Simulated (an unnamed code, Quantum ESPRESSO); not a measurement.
# CaF2 (Fluorite): third-order response, part 3 of 3

Wanted: vibrational spectra of CaF2 (Fluorite) from linear and non-linear response.

Quantum ESPRESSO 8.0 development, patched; DFT LDA, scalar-relativistic, plane waves, PseudoDojo norm-conserving pseudopotentials.

So far. Step 6 (Modes with the sum rule): The rule moves no optical mode by more than 0.1 cm⁻¹. Step 9 (Modes along a direction of q (1 0 0)): The field moves one mode, from 279 to 488 cm⁻¹; the others stay.

## (10) The same in the unnamed code

A second program on the same cell, potentials, cutoff and meshes tests the implementation of the phonon response, not its convergence. Its field response is summed in its own way. Its k mesh is centred on Γ.

This step: DFT LDA, scalar-relativistic, plane waves, PseudoDojo norm-conserving pseudopotentials (unnamed code).

Input file input.yaml:

```yaml
crystal:
  lattice:
    - [-2.660210979, 0.0, 2.660210979]
    - [0.0, 2.660210979, 2.660210979]
    - [-2.660210979, 2.660210979, 0.0]
  atoms:
    - { symbol: Ca, position: [0.0, 0.0, 0.0] }
    - { symbol: F, position: [0.75, 0.75, 0.75] }
    - { symbol: F, position: [0.25, 0.25, 0.25] }
kpoints:
  mp_grid: { grid: [8, 8, 8] }
hamiltonian:
  xc: lda
  pseudopotentials: { kind: nc, accuracy: standard }
scf:
  occupations: { method: fixed }
output:
  eigenvalues: true
basis:
  ecutwfc: 1142.878
phonons:
  method: dfpt
  dielectric: true
  rigid_motions: translations
  raman: true
```

Command:

```console
dft run input.yaml --threads 2 --pin off --max-ram 4096MiB --backend cpu --events-out ev --progress --plain --runs-dir out
```

Log:

```text
Warning: basis.ecutwfc = 1142.878 eV is below the records' recommended 1142.878222 eV, and the density's cutoff is lower with it unless basis.ecutrho_ratio is high enough to keep the records' density cutoff: compare with a run at a higher cutoff
Engine: dft, x86_64-unknown-linux-gnu
Pseudopotentials: kind: nc
Pseudopotential: Ca, nc, valence charge 10, recommended cutoff 979.609905 eV (normal), Ca.nc.paw (PseudoDojo's, or run here from an input of PseudoDojo's; its table is named by hamiltonian.pseudopotentials.accuracy)
Pseudopotential: F, nc, valence charge 7, recommended cutoff 1142.878222 eV (normal), F.nc.paw (PseudoDojo's, or run here from an input of PseudoDojo's; its table is named by hamiltonian.pseudopotentials.accuracy)
Functional definition: SPW92
  exchange = slater_x
  correlation = pw_c
Crystal: 3 atoms, lattice volume = 37.651 Å³
Basis set: ecut = 1142.878 eV, 3287 PW (Γ), exchange–correlation on 90×90×90 points (8 copies of the dense FFT grid, shifted against one another)
Bands: 16, of which v1, the nominal top of the filled ones, is band 12 counted from 1 (11 counted from 0)
Symmetry: 48 space group operations
k-points: 95 of 512 (irreducible under 4 space group operations, time reversal used)
Non-local potential: Ca, projectors of the file, l = 0: 2, l = 1: 2, l = 2: 2
Non-local potential: F, projectors of the file, l = 0: 2, l = 1: 2, l = 2: 1
Initial density: superposition of atomic densities (chi_scale 0.1, normalization cell, long waves kept (reshape's long-wave potential 0.00 eV rms))
Initial wavefunctions: pseudopotential atomic-orbital guess
Functional: x = slater, c = lda
SCF iter   1: F=—  HF=-2400.770694 eV  |F-HF|=—  |Δ(HF+E_count)|=         —  Δρ=1.69e-1  dr2=1.03e1  ethr=3.10e-3  ⟨swp⟩=6.8  Hψ=8941  notcnv=0  defer=135
preconditioner: auto → none  [insulator: Δε(μ)=4.556 eV  Ē_g=16.061 eV  n_scr=14 (ndim 8)  ℏωp=28.4 eV  f_vac=0.000  ε∞_Penn≈4.1]
SCF iter   2: F=—  HF=-2398.198200 eV  |F-HF|=—  |Δ(HF+E_count)|=    2.57e0  Δρ=1.02e-1  dr2=2.52e0  ethr=3.10e-3  ⟨swp⟩=4.1  Hψ=4520  notcnv=0  defer=52
SCF iter   3: F=—  HF=-2397.421089 eV  |F-HF|=—  |Δ(HF+E_count)|=   7.77e-1  Δρ=1.39e-2  dr2=6.94e-2  ethr=3.10e-3  ⟨swp⟩=3.0  Hψ=3245  notcnv=0  defer=143
SCF iter   4: F=—  HF=-2397.406956 eV  |F-HF|=—  |Δ(HF+E_count)|=   1.41e-2  Δρ=6.03e-3  dr2=8.85e-3  ethr=2.89e-4  ⟨swp⟩=3.6  Hψ=3216  notcnv=0  defer=182
SCF iter   5: F=—  HF=-2397.404980 eV  |F-HF|=—  |Δ(HF+E_count)|=   1.98e-3  Δρ=1.10e-3  dr2=3.84e-4  ethr=3.69e-5  ⟨swp⟩=3.6  Hψ=3203  notcnv=0  defer=183
SCF iter   6: F=—  HF=-2397.404845 eV  |F-HF|=—  |Δ(HF+E_count)|=   1.35e-4  Δρ=2.20e-4  dr2=2.00e-5  ethr=1.60e-6  ⟨swp⟩=2.8  Hψ=2618  notcnv=0  defer=183
SCF iter   7: F=—  HF=-2397.404840 eV  |F-HF|=—  |Δ(HF+E_count)|=   4.98e-6  Δρ=6.18e-5  dr2=9.99e-7  ethr=8.35e-8  ⟨swp⟩=2.9  Hψ=2781  notcnv=0  defer=157
SCF iter   8: F=—  HF=-2397.404918 eV  |F-HF|=—  |Δ(HF+E_count)|=   7.86e-5  Δρ=3.20e-6  dr2=7.49e-10  ethr=4.16e-9  ⟨swp⟩=2.8  Hψ=2777  notcnv=0  defer=53
SCF iter   9: F=—  HF=-2397.404918 eV  |F-HF|=—  |Δ(HF+E_count)|=   1.01e-9  Δρ=6.56e-7  dr2=1.56e-10  ethr=1.00e-12  ⟨swp⟩=10.8  Hψ=12682  notcnv=0
SCF iter  10: F=-2397.404918 eV  HF=-2397.404918 eV  |F-HF|=2.27e-12  |Δ(HF+E_count)|=  8.23e-11  Δρ=6.73e-8  dr2=1.54e-12  ethr=1.00e-12  ⟨swp⟩=6.9  Hψ=7764  notcnv=0
SCF 1 converged in 10 iterations: F = -2397.404918 eV  dr2 = 1.54e-12
DFPT response loops at Γ: preconditioner auto → none (the input reference at scf.mixing.eps_inf says where Resta's filter doesn't serve); β = 0.50; Broyden in place of MSR1
── the response to a field inside a basis, on 8×8×8 k-points: an SCF that follows is theirs, and a resumed run solves both again ──
Bands: 13, of which v1, the nominal top of the filled ones, is band 12 counted from 1 (11 counted from 0)
k-points: 60 of 512 (irreducible under 12 space group operations)
Initial density: handed on by an earlier stage of this run
Initial wavefunctions: pseudopotential atomic-orbital guess (no wavefunctions were taken with the density)
Eigensolver: Dense (60 Hₖ)
SCF iter   1: F=—  HF=-2397.400615 eV  |F-HF|=—  |Δ(HF+E_count)|=         —  Δρ=1.24e-4  dr2=4.70e-7  ethr=1.00e-1
preconditioner: auto → none  [insulator: Δε(μ)=7.572 eV  Ē_g=17.351 eV  n_scr=14 (ndim 8)  ℏωp=28.4 eV  f_vac=0.097  ε∞_Penn≈3.7]
SCF iter   2: F=—  HF=-2397.400616 eV  |F-HF|=—  |Δ(HF+E_count)|=   1.15e-6  Δρ=6.23e-5  dr2=1.19e-7  ethr=1.96e-9
SCF iter   3: F=—  HF=-2397.400616 eV  |F-HF|=—  |Δ(HF+E_count)|=   3.89e-7  Δρ=8.07e-7  dr2=1.40e-10  ethr=4.96e-10
SCF iter   4: F=-2397.400616 eV  HF=-2397.400616 eV  |F-HF|=2.73e-11  |Δ(HF+E_count)|=  3.09e-11  Δρ=3.90e-7  dr2=3.28e-11  ethr=1.00e-12
SCF 1 converged in 4 iterations: F = -2397.400616 eV  dr2 = 3.28e-11
DFPT response loops at Γ: mixed as the last ones told, above
DFPT response loops at Γ: mixed as the last ones told, above
DFPT response loops at Γ: mixed as the last ones told, above
SCF converged after 10 iterations
Free energy (F): -2397.404918 eV
Harris-Foulkes:  -2397.404918 eV  (|F-HF|=2.27e-12)
Internal energy: -2397.404918 eV  (E = F + TS)
E sigma→0 (E₀):  -2397.404918 eV
Fermi energy:    3.767983 eV
--- Per-component energies (eV) ---
  E_band       = -170.640777
  E_kinetic    = 1244.879618
  E_local      = -1989.267956  (includes V_loc(G=0)·N_el)
  E_nonlocal   = -62.513806
  E_hartree    = 581.720022
  E_xc         = -495.367420
  E_vxc        = -527.178700  (∫ρ·V_xc dr)
  E_ewald      = -1676.855376
  E_smearing   = -0.000000  (= −TS)
  E_closure    = -0.000000  (closes the sum)
  Σ components = -2397.404918   (vs F -2397.404918, Δ=0.00e0)
--- Band table (eV; the first three rows and the last of 95) ---
  k-point 0: bands = [... 8 lower, 1.3532, 3.4972, 3.4972, 3.4972, 11.1949, 13.1230, 13.1230, 15.6062]
  k-point 1: bands = [... 8 lower, 1.5116, 3.2929, 3.4158, 3.4158, 11.6122, 13.1647, 13.1647, 15.4348]
  k-point 2: bands = [... 8 lower, 1.8847, 2.8678, 3.2129, 3.2129, 12.5317, 13.2616, 13.2616, 15.1545]
  k-point 94: bands = [... 8 lower, 1.9920, 3.3485, 3.3485, 3.7680, 11.8714, 13.6865, 14.2261, 15.1510]
--- Phonons (Γ-DFPT): 2 representative perturbations + reference, on 95 of 512 k-points (Σ response iterations 6) ---
  k mesh reduced under 4 symmetry operations, with k and −k counted as one. Each operation leaves every solved perturbation unchanged. A smaller set is not considered because the run solves the response to a homogeneous field
  ASR residual: 5.924e-5 → 0.000e0 eV/Å²; symmetrization residual: 1.588e-6 eV/Å²
  ASR residual per site (eV/Å²): 5.92e-5 1.07e-6 1.07e-6
  Γ frequencies (cm⁻¹): 0.00 0.00 0.00 278.82 278.82 278.82 339.65 339.65 339.65
  ε∞ (high-frequency dielectric tensor):
        2.364851     0.000000     0.000000
        0.000000     2.364851    -0.000000
        0.000000     0.000000     2.364851
  ε⁰ (static dielectric tensor: ions relaxed, cell fixed):
        7.255652    -0.000000     0.000000
       -0.000000     7.255652     0.000000
        0.000000     0.000000     7.255652
  ε⁰ − ε∞ (ionic part):
        4.890801    -0.000000     0.000000
       -0.000000     4.890801     0.000000
        0.000000     0.000000     4.890801
  softest optical mode at Γ: 278.82 cm⁻¹; the repairs (sum rule, projections) moved no ω² at Γ by more than (0.78 cm⁻¹)²
  Born effective charges Z* (e; rows j = field, columns β = displacement):
    site 0:
         2.38210   -0.00000    0.00000
        -0.00000    2.38210    0.00000
        -0.00000   -0.00000    2.38210
    site 1:
        -1.19105    0.00000    0.00000
        -0.00000   -1.19105   -0.00000
         0.00000    0.00000   -1.19105
    site 2:
        -1.19105   -0.00000   -0.00000
         0.00000   -1.19105   -0.00000
        -0.00000   -0.00000   -1.19105
  Z* charge neutrality: 1.115e-5 e pre-enforcement
  k-mesh period / interband length: 30.1 Å / 0.87 Å = 34.71 at k = (0.0000, 0.0000, 0.0000), direct gap 7.698 eV — 14 or more, which is no proof of convergence
  Raman tensors (in the event stream and the table raman_tensors.tsv): an entry may err by 2.6e-4 Å², one of the second-order susceptibility by 5.4e-20 pm/V (basis, points and sum rule); their sum over the sites missed zero by 1.388e-17 Å² ahead of its enforcement
  optical modes at Γ without the LO–TO term, one row a degenerate level:
      ω (cm⁻¹)  modes    IR ((D/Å)²/amu)  static Raman (Å⁴/amu)  depolarisation
        278.82      3            20.1354                 0.0000               —
        339.65      3             0.0000                 2.8471           0.750
  optical modes at Γ + LO–TO along q̂ = [1.0000, 0.0000, 0.0000]:
      ω (cm⁻¹)  modes    IR ((D/Å)²/amu)  static Raman (Å⁴/amu)  depolarisation
        278.82      2            13.4236                 0.0000               —
        339.65      3             0.0000                 2.8471           0.750
        488.38      1             6.7118                 0.0000               —
  optical modes at Γ + LO–TO along q̂ = [0.0000, 1.0000, 0.0000]:
      ω (cm⁻¹)  modes    IR ((D/Å)²/amu)  static Raman (Å⁴/amu)  depolarisation
        278.82      2            13.4236                 0.0000               —
        339.65      3             0.0000                 2.8471           0.750
        488.38      1             6.7118                 0.0000               —
  optical modes at Γ + LO–TO along q̂ = [0.0000, 0.0000, 1.0000]:
      ω (cm⁻¹)  modes    IR ((D/Å)²/amu)  static Raman (Å⁴/amu)  depolarisation
        278.82      2            13.4236                 0.0000               —
        339.65      3             0.0000                 2.8471           0.750
        488.38      1             6.7118                 0.0000               —
```

Wall time 2.6 min (2 threads of AMD EPYC 9R14 (Zen 4), shared host); peak memory 1.1 GiB.

Numbers from this step:

| Item | Value |
| --- | --- |
| sum-rule residual before enforcement | 5.92e-5 eV/Å² |
| miss of the charge sum rule | 1.12e-5 e |
| mean static dielectric constant | 7.256 |

Transverse modes. Lines of the infrared spectrum (strongest = 100):

| position (cm⁻¹) | label | IR intensity ((D/Å)²/amu), degenerate modes summed, relative |
| --- | --- | --- |
| 279 | T1u | 100 |
| 340 | T2g | 0.0 |

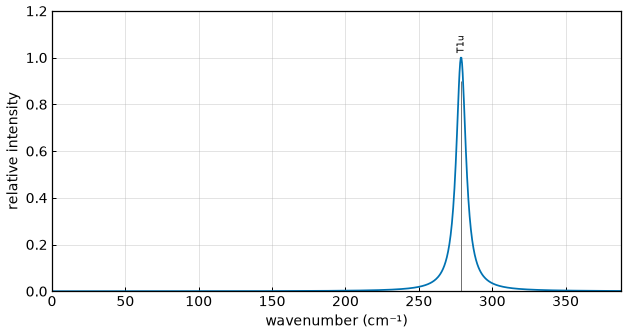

The infrared spectrum, broadened with Lorentzians of width 8 cm⁻¹; bars mark the lines.

Activity x (w_L - w)^4 (n + 1)/w, 532 nm, 300 K. Raman lines, with heights relative to the strongest:

| position (cm⁻¹) | label | Stokes intensity, strongest 100 |
| --- | --- | --- |
| 279 | T1u | 0.0 |
| 340 | T2g | 100 |

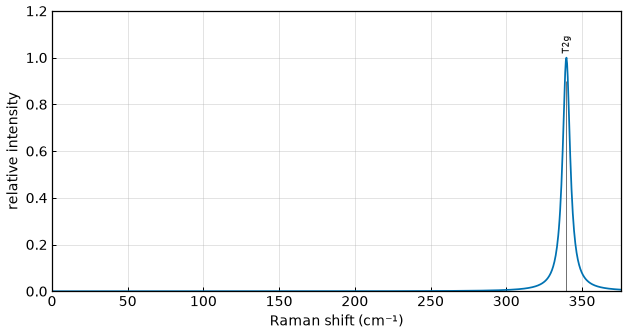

The Raman spectrum, broadened with Lorentzians of width 6 cm⁻¹; bars mark the lines.

## (11) Side by side: QE PseudoDojo and the unnamed code, PseudoDojo

Worked out from the results:

- root-mean-square difference: 0.05 cm⁻¹
- largest difference: 0.07 cm⁻¹

Frequencies side by side, by row:

| q (reciprocal lattice) | mode | QE PseudoDojo (cm⁻¹) | unnamed code, PseudoDojo (cm⁻¹) |
| --- | --- | --- | --- |
| 0 0 0 | 1 | 0 | 0 |
| 0 0 0 | 2 | 0 | 0 |
| 0 0 0 | 3 | 0 | 0 |
| 0 0 0 | 4 | 278.8 | 278.8 |
| 0 0 0 | 5 | 278.8 | 278.8 |
| 0 0 0 | 6 | 278.8 | 278.8 |
| 0 0 0 | 7 | 339.6 | 339.6 |
| 0 0 0 | 8 | 339.6 | 339.6 |
| 0 0 0 | 9 | 339.6 | 339.6 |

The two runs side by side. Further quantities:

| quantity | QE PseudoDojo | unnamed code, PseudoDojo |
| --- | --- | --- |
| mean ε∞ | 2.365 | 2.365 |
| largest Born charge in size (e; the first before, the second after the charge sum rule) | 2.382 | 2.382 |
| summed IR intensity ((D/Å)²/amu) | 20.14 | 20.14 |
| summed Raman activity (Å⁴/amu) | 2.85 | 2.85 |

At the zone centre the largest difference (acoustic modes at Γ apart) is 0.02 % of the highest mode.

## (12) Outcome

```
space group after relaxation                                           : Fm-3m
volume per atom                                                        : 12.6 Å³
gap on the k-mesh                                                      : 7.43 eV
highest optical zone-centre mode (no LO-TO term)                       : 339.6 cm⁻¹
lowest optical zone-centre mode                                        : 278.8 cm⁻¹
highest mode moved by the LO-TO term                                   : 488.4 cm⁻¹
mean high-frequency dielectric constant                                : 2.36
largest Born charge in size (third of the trace)                       : 2.38 e
mean static dielectric constant                                        : 7.26
imaginary optical modes at the zone centre (no q mesh in this session) : none
largest difference from the unnamed code, PseudoDojo                             : 0.07 cm⁻¹
```

The largest Raman activity of CaF2 (Fluorite) lies at 340 cm⁻¹ and the strongest infrared line at 279 cm⁻¹ (transverse modes). At the LDA level the optical modes of CaF2 (Fluorite) at the zone centre (no LO-TO term) run from 279 to 340 cm⁻¹. Along the directions run, the highest mode that the macroscopic field moves lies at 488 cm⁻¹. Lattice motion raises the mean dielectric constant from 2.365 to 7.255. The Born charge of Ca is 2.382 e against a formal charge of +2, somewhat above it. Of the 6 optical modes, 3 are infrared active alone and 3 are Raman active alone; inversion symmetry keeps the two sets apart. QE PseudoDojo and the unnamed code, PseudoDojo agree to 0.07 cm⁻¹ (0.02 % of the highest mode compared) on all solved modes but the acoustic ones at Γ, without the LO-TO term. These are harmonic frequencies at zero temperature: anharmonic shifts and linewidths and thermal expansion are left out. The build is a development version in which the Raman tensors of release 7.5 are mended; dynmat.x leaves out the electro-optic term of LO lines.

Calculation against experiment:

```
                                       quantity  measured  LDA PseudoDojo norm-conserving, Quantum ESPRESSO  LDA PseudoDojo norm-conserving
static dielectric constant (mean of the tensor)     6.505                                    7.26 (+11.5 %)                  7.26 (+11.5 %)
```

Measured values from arxiv:1209.0110 (2012).

**Verdict.** The static dielectric constant is off by +11.5 % at LDA PseudoDojo norm-conserving, Quantum ESPRESSO: fair agreement. The grades are ours: good and fair within 10 and 25 % for the static dielectric constant. Zero-point motion and thermal expansion (measured at up to 81 K) are not in the computed static dielectric constant.

[Host names and launcher messages were left out of these logs when they were recorded.]

[Logs are printed without paths, hosts, clocks, repeated set-up lines and the standing remarks that a program may print on its own settings, such as how far it seeks lower states.]

[Hosts, paths, dates, database ids (printed as entryN), source tags and the programs' standing remarks are cut or masked in the printed files.]
